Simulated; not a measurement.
**SiCO (triplet): wB97M-V, B2PLYP over vertical spin and charge gaps, def2-QZVPP**

Aim: run SiCO (triplet) with these functionals over vertical spin and charge gaps, and hold them against the top wave-function level at the same points.

Computed with an electronic-structure code, Gaussian basis. Level: def2-QZVPP, all electrons in the functionals, frozen cores in the correlation of double hybrids and RPA.

To be run: wB97M-V, B2PLYP, at charge 0, triplet; charge 0, singlet; charge 0, quintet; charge 1, doublet; charge 1, quartet.

2 further runs of the same task are left out: 2 set aside as unsound or not needed.

## (1) The geometry

The geometry is a PBE0/def2-TZVP stationary point (not a proven minimum).

3 atoms, charge 0, spin multiplicity 3.

Atoms are counted from 1 here; the program's logs count them from 0.

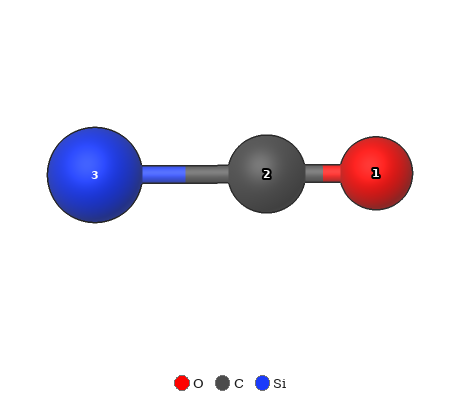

The geometry (oxygen red, carbon dark grey, silicon blue); atoms are numbered from 1 in the order of the file.

No dispersion term is added; wB97M-V holds VV10 nonlocal correlation.

The geometry shown and the zero of energy belong to the point charge 0, triplet. The yardstick, UCCSD(T), and other wave-function levels (R restricted, U unrestricted, valence and pair active spaces) come from earlier runs.

## (2) wB97M-V, charge 0, triplet

in.yaml reads:

```yaml
crystal:
  periodic: [false, false, false]
  atoms:
    - {symbol: O, position_ang: [0.000000, 0.000000, -1.370973]}
    - {symbol: C, position_ang: [0.000000, 0.000000, -0.218248]}
    - {symbol: Si, position_ang: [0.000000, 0.000000, 1.589221]}
basis:
  gaussian: {orbitals: "def2-QZVPP.json"}
magnetization: {spin_polarized: true, initial_magnetization: 2}
hamiltonian: {xc: {name: wB97M-V}}
output: {orbitals: {seedname: orbitals}}
```

The run is started by

```
> dft run in.yaml --threads 1 --pin off --events-out ev --progress --plain --max-ram 2393MiB
```

The program printed:

```text
Functional definition: wB97M-V
  name "wB97M-V"
  cite "Mardirossian & Head-Gordon, J. Chem. Phys. 144, 214110 (2016) doi:10.1063/1.4952647"
  cite "Becke, J. Chem. Phys. 107, 8554 (1997) doi:10.1063/1.475007"
  cite "Vydrov & Van Voorhis, J. Chem. Phys. 133, 244103 (2010) doi:10.1063/1.3521275"
  # Of w^i u^j: cxij and so on, Table III.
  parameter omega = 0.3/bohr
  parameter cx = 0.15
  parameter cx01 = 1.007
  parameter cx10 = 0.259
  parameter css00 = 0.443
  parameter css04 = -1.437
  parameter css10 = -4.535
  parameter css20 = -3.390
  parameter css43 = 4.278
  parameter cos00 = 1.000
  parameter cos10 = 1.358
  parameter cos20 = 2.924
  parameter cos21 = -8.812
  parameter cos60 = -1.390
  parameter cos61 = 9.142
  parameter b = 6.0
  parameter c = 0.01
  gx(w, u) = 1 - cx + cx01*u + cx10*w
  gss(w, u) = css00 + css04*u^4 + css10*w + css20*w^2 + css43*w^4*u^3
  gos(w, u) = cos00 + cos10*w + (cos20 + cos21*u)*w^2 + (cos60 + cos61*u)*w^6
  exchange = spin_sum(e_x_unif_sr(omega)*gx(b97_w, b97_u_x)) + cx*exact_x_sr(omega) + exact_x_lr(omega)
  correlation = spin_sum(e_c_pw_mod_same_spin*gss(b97_w, b97_u_same))
      + integral(e_c_pw_mod_opposite_spin*gos(b97_w_opposite, b97_u_opposite)) + vv10(b, c)
698 factors; their error is unknown
144 factors; integrals over basis functions are off by at most 9.4e-5 eV
mean field evaluation 1: about -10955.7086 eV, gradient 2.9e1 eV
mean field evaluation 2: about -10952.7525 eV, gradient 4.3e1 eV
mean field evaluation 4: about -10959.7098 eV, gradient 2.6e0 eV
mean field evaluation 8: about -10959.7561 eV, gradient 5.9e-2 eV
mean field evaluation 16: about -10959.7597 eV, gradient 2.5e-4 eV
mean field -10959.75972058 eV, -402.7637409394 hartree, gradient 1.2e-5 eV, S^2 2.007443; 0 other end points of the search recorded, 0 dependent functions left out
reference -10959.75975750 eV, -402.7637422963 hartree; 15, 13 occupied and 169, 171 virtual orbitals, 698 factors
Total energy: -10959.75975750 eV, -402.7637422963 hartree
```

It took 19 s on 1 thread of Intel Xeon Platinum 8259CL at 2.50GHz, shared host; peak memory 0.46 GiB.

From the report: ⟨S²⟩ of the determinant 2.007 (pure triplet: 2.00).

## (3) wB97M-V, charge 0, singlet

Edit in.yaml of step 2 so:

```diff
@@ -8,3 +8,3 @@
   gaussian: {orbitals: "def2-QZVPP.json"}
-magnetization: {spin_polarized: true, initial_magnetization: 2}
+magnetization: {spin_polarized: true, initial_magnetization: 0}
 hamiltonian: {xc: {name: wB97M-V}}
```

Same command.

The program printed:

```text
Functional definition: wB97M-V
  name "wB97M-V"
  cite "Mardirossian & Head-Gordon, J. Chem. Phys. 144, 214110 (2016) doi:10.1063/1.4952647"
  cite "Becke, J. Chem. Phys. 107, 8554 (1997) doi:10.1063/1.475007"
  cite "Vydrov & Van Voorhis, J. Chem. Phys. 133, 244103 (2010) doi:10.1063/1.3521275"
  # Of w^i u^j: cxij and so on, Table III.
  parameter omega = 0.3/bohr
  parameter cx = 0.15
  parameter cx01 = 1.007
  parameter cx10 = 0.259
  parameter css00 = 0.443
  parameter css04 = -1.437
  parameter css10 = -4.535
  parameter css20 = -3.390
  parameter css43 = 4.278
  parameter cos00 = 1.000
  parameter cos10 = 1.358
  parameter cos20 = 2.924
  parameter cos21 = -8.812
  parameter cos60 = -1.390
  parameter cos61 = 9.142
  parameter b = 6.0
  parameter c = 0.01
  gx(w, u) = 1 - cx + cx01*u + cx10*w
  gss(w, u) = css00 + css04*u^4 + css10*w + css20*w^2 + css43*w^4*u^3
  gos(w, u) = cos00 + cos10*w + (cos20 + cos21*u)*w^2 + (cos60 + cos61*u)*w^6
  exchange = spin_sum(e_x_unif_sr(omega)*gx(b97_w, b97_u_x)) + cx*exact_x_sr(omega) + exact_x_lr(omega)
  correlation = spin_sum(e_c_pw_mod_same_spin*gss(b97_w, b97_u_same))
      + integral(e_c_pw_mod_opposite_spin*gos(b97_w_opposite, b97_u_opposite)) + vv10(b, c)
698 factors; their error is unknown
144 factors; integrals over basis functions are off by at most 9.4e-5 eV
mean field evaluation 1: about -10955.2113 eV, gradient 2.9e1 eV
mean field evaluation 2: about -10951.8742 eV, gradient 4.4e1 eV
mean field evaluation 4: about -10959.0010 eV, gradient 2.4e0 eV
mean field evaluation 8: about -10959.0326 eV, gradient 3.5e-2 eV
mean field evaluation 16: about -10959.0355 eV, gradient 3.2e-5 eV
mean field evaluation 32: about -10958.8361 eV, gradient 2.6e0 eV
mean field evaluation 64: about -10959.4016 eV, gradient 8.0e-1 eV
mean field -10959.47564280 eV, -402.7533012733 hartree, gradient 1.4e-5 eV, S^2 1.005431; 5 other end points of the search recorded, 0 dependent functions left out
reference -10959.47567976 eV, -402.7533026318 hartree; 14, 14 occupied and 170, 170 virtual orbitals, 698 factors
Total energy: -10959.47567976 eV, -402.7533026318 hartree
```

Run time: 58 s. Hardware: 1 thread of Intel Xeon Platinum 8259CL at 2.50GHz, shared host; peak memory 0.49 GiB.

From the report: ⟨S²⟩ of the determinant 1.005 (pure singlet: 0.00). The determinant is far from a pure spin state, so its energy mixes those of several spin states (harmless only where they are near-degenerate, as at dissociation).

From charge 0, triplet: +0.284 eV.

## (4) wB97M-V, charge 0, quintet

Edit in.yaml of step 3 so:

```diff
@@ -8,3 +8,3 @@
   gaussian: {orbitals: "def2-QZVPP.json"}
-magnetization: {spin_polarized: true, initial_magnetization: 0}
+magnetization: {spin_polarized: true, initial_magnetization: 4}
 hamiltonian: {xc: {name: wB97M-V}}
```

Same command.

The program printed:

```text
Functional definition: wB97M-V
  name "wB97M-V"
  cite "Mardirossian & Head-Gordon, J. Chem. Phys. 144, 214110 (2016) doi:10.1063/1.4952647"
  cite "Becke, J. Chem. Phys. 107, 8554 (1997) doi:10.1063/1.475007"
  cite "Vydrov & Van Voorhis, J. Chem. Phys. 133, 244103 (2010) doi:10.1063/1.3521275"
  # Of w^i u^j: cxij and so on, Table III.
  parameter omega = 0.3/bohr
  parameter cx = 0.15
  parameter cx01 = 1.007
  parameter cx10 = 0.259
  parameter css00 = 0.443
  parameter css04 = -1.437
  parameter css10 = -4.535
  parameter css20 = -3.390
  parameter css43 = 4.278
  parameter cos00 = 1.000
  parameter cos10 = 1.358
  parameter cos20 = 2.924
  parameter cos21 = -8.812
  parameter cos60 = -1.390
  parameter cos61 = 9.142
  parameter b = 6.0
  parameter c = 0.01
  gx(w, u) = 1 - cx + cx01*u + cx10*w
  gss(w, u) = css00 + css04*u^4 + css10*w + css20*w^2 + css43*w^4*u^3
  gos(w, u) = cos00 + cos10*w + (cos20 + cos21*u)*w^2 + (cos60 + cos61*u)*w^6
  exchange = spin_sum(e_x_unif_sr(omega)*gx(b97_w, b97_u_x)) + cx*exact_x_sr(omega) + exact_x_lr(omega)
  correlation = spin_sum(e_c_pw_mod_same_spin*gss(b97_w, b97_u_same))
      + integral(e_c_pw_mod_opposite_spin*gos(b97_w_opposite, b97_u_opposite)) + vv10(b, c)
698 factors; their error is unknown
144 factors; integrals over basis functions are off by at most 9.4e-5 eV
mean field evaluation 1: about -10948.5907 eV, gradient 3.2e1 eV
mean field evaluation 2: about -10940.6502 eV, gradient 5.6e1 eV
mean field evaluation 4: about -10954.0030 eV, gradient 4.5e0 eV
mean field evaluation 8: about -10954.2231 eV, gradient 2.2e-1 eV
mean field evaluation 16: about -10954.2278 eV, gradient 2.5e-3 eV
mean field -10954.22779715 eV, -402.5604465029 hartree, gradient 4.3e-5 eV, S^2 6.003466; 1 other end points of the search recorded, 0 dependent functions left out
reference -10954.22783359 eV, -402.5604478420 hartree; 16, 12 occupied and 168, 172 virtual orbitals, 698 factors
Total energy: -10954.22783359 eV, -402.5604478420 hartree
```

It took 27 s on 1 thread of Intel Xeon Platinum 8259CL at 2.50GHz, shared host; peak memory 0.46 GiB.

From the report: ⟨S²⟩ of the determinant 6.003 (pure quintet: 6.00).

From charge 0, triplet: +5.532 eV.

## (5) wB97M-V, charge 1, doublet

Edit in.yaml of step 4 so:

```diff
@@ -8,3 +8,4 @@
   gaussian: {orbitals: "def2-QZVPP.json"}
-magnetization: {spin_polarized: true, initial_magnetization: 4}
+total_charge: 1
+magnetization: {spin_polarized: true, initial_magnetization: 1}
 hamiltonian: {xc: {name: wB97M-V}}
```

Same command.

The program printed:

```text
Functional definition: wB97M-V
  name "wB97M-V"
  cite "Mardirossian & Head-Gordon, J. Chem. Phys. 144, 214110 (2016) doi:10.1063/1.4952647"
  cite "Becke, J. Chem. Phys. 107, 8554 (1997) doi:10.1063/1.475007"
  cite "Vydrov & Van Voorhis, J. Chem. Phys. 133, 244103 (2010) doi:10.1063/1.3521275"
  # Of w^i u^j: cxij and so on, Table III.
  parameter omega = 0.3/bohr
  parameter cx = 0.15
  parameter cx01 = 1.007
  parameter cx10 = 0.259
  parameter css00 = 0.443
  parameter css04 = -1.437
  parameter css10 = -4.535
  parameter css20 = -3.390
  parameter css43 = 4.278
  parameter cos00 = 1.000
  parameter cos10 = 1.358
  parameter cos20 = 2.924
  parameter cos21 = -8.812
  parameter cos60 = -1.390
  parameter cos61 = 9.142
  parameter b = 6.0
  parameter c = 0.01
  gx(w, u) = 1 - cx + cx01*u + cx10*w
  gss(w, u) = css00 + css04*u^4 + css10*w + css20*w^2 + css43*w^4*u^3
  gos(w, u) = cos00 + cos10*w + (cos20 + cos21*u)*w^2 + (cos60 + cos61*u)*w^6
  exchange = spin_sum(e_x_unif_sr(omega)*gx(b97_w, b97_u_x)) + cx*exact_x_sr(omega) + exact_x_lr(omega)
  correlation = spin_sum(e_c_pw_mod_same_spin*gss(b97_w, b97_u_same))
      + integral(e_c_pw_mod_opposite_spin*gos(b97_w_opposite, b97_u_opposite)) + vv10(b, c)
698 factors; their error is unknown
144 factors; integrals over basis functions are off by at most 9.4e-5 eV
mean field evaluation 1: about -10938.7263 eV, gradient 5.5e1 eV
mean field evaluation 2: about -10898.0102 eV, gradient 1.1e2 eV
mean field evaluation 4: about -10951.0124 eV, gradient 5.9e0 eV
mean field evaluation 8: about -10951.2065 eV, gradient 8.0e-2 eV
mean field evaluation 16: about -10951.2109 eV, gradient 1.7e-3 eV
mean field -10951.21094465 eV, -402.4495792184 hartree, gradient 4.0e-5 eV, S^2 0.753676; 0 other end points of the search recorded, 0 dependent functions left out
reference -10951.21098598 eV, -402.4495807372 hartree; 14, 13 occupied and 170, 171 virtual orbitals, 698 factors
Total energy: -10951.21098598 eV, -402.4495807372 hartree
```

Wall time 16 s (1 thread of Intel Xeon Platinum 8259CL at 2.50GHz, shared host); peak memory 0.46 GiB.

From the report: ⟨S²⟩ of the determinant 0.754 (pure doublet: 0.75).

From charge 0, triplet: +8.549 eV.

## (6) wB97M-V, charge 1, quartet

Edit in.yaml of step 5 so:

```diff
@@ -9,3 +9,3 @@
 total_charge: 1
-magnetization: {spin_polarized: true, initial_magnetization: 1}
+magnetization: {spin_polarized: true, initial_magnetization: 3}
 hamiltonian: {xc: {name: wB97M-V}}
```

Launched as before.

The program printed:

```text
Functional definition: wB97M-V
  name "wB97M-V"
  cite "Mardirossian & Head-Gordon, J. Chem. Phys. 144, 214110 (2016) doi:10.1063/1.4952647"
  cite "Becke, J. Chem. Phys. 107, 8554 (1997) doi:10.1063/1.475007"
  cite "Vydrov & Van Voorhis, J. Chem. Phys. 133, 244103 (2010) doi:10.1063/1.3521275"
  # Of w^i u^j: cxij and so on, Table III.
  parameter omega = 0.3/bohr
  parameter cx = 0.15
  parameter cx01 = 1.007
  parameter cx10 = 0.259
  parameter css00 = 0.443
  parameter css04 = -1.437
  parameter css10 = -4.535
  parameter css20 = -3.390
  parameter css43 = 4.278
  parameter cos00 = 1.000
  parameter cos10 = 1.358
  parameter cos20 = 2.924
  parameter cos21 = -8.812
  parameter cos60 = -1.390
  parameter cos61 = 9.142
  parameter b = 6.0
  parameter c = 0.01
  gx(w, u) = 1 - cx + cx01*u + cx10*w
  gss(w, u) = css00 + css04*u^4 + css10*w + css20*w^2 + css43*w^4*u^3
  gos(w, u) = cos00 + cos10*w + (cos20 + cos21*u)*w^2 + (cos60 + cos61*u)*w^6
  exchange = spin_sum(e_x_unif_sr(omega)*gx(b97_w, b97_u_x)) + cx*exact_x_sr(omega) + exact_x_lr(omega)
  correlation = spin_sum(e_c_pw_mod_same_spin*gss(b97_w, b97_u_same))
      + integral(e_c_pw_mod_opposite_spin*gos(b97_w_opposite, b97_u_opposite)) + vv10(b, c)
698 factors; their error is unknown
144 factors; integrals over basis functions are off by at most 9.4e-5 eV
mean field evaluation 1: about -10925.6179 eV, gradient 6.6e1 eV
mean field evaluation 2: about -10668.9038 eV, gradient 1.8e2 eV
mean field evaluation 4: about -10947.5669 eV, gradient 1.6e1 eV
mean field evaluation 8: about -10948.7036 eV, gradient 3.8e-1 eV
mean field evaluation 16: about -10948.7131 eV, gradient 8.4e-4 eV
mean field -10948.71310132 eV, -402.3577851694 hartree, gradient 1.8e-5 eV, S^2 3.754738; 0 other end points of the search recorded, 0 dependent functions left out
reference -10948.71314263 eV, -402.3577866875 hartree; 15, 12 occupied and 169, 172 virtual orbitals, 698 factors
Total energy: -10948.71314263 eV, -402.3577866875 hartree
```

Wall time 18 s (1 thread of Intel Xeon Platinum 8259CL at 2.50GHz, shared host); peak memory 0.45 GiB.

From the report: ⟨S²⟩ of the determinant 3.755 (pure quartet: 3.75).

From charge 0, triplet: +11.047 eV.

(Part 1 of 2 ends here.)
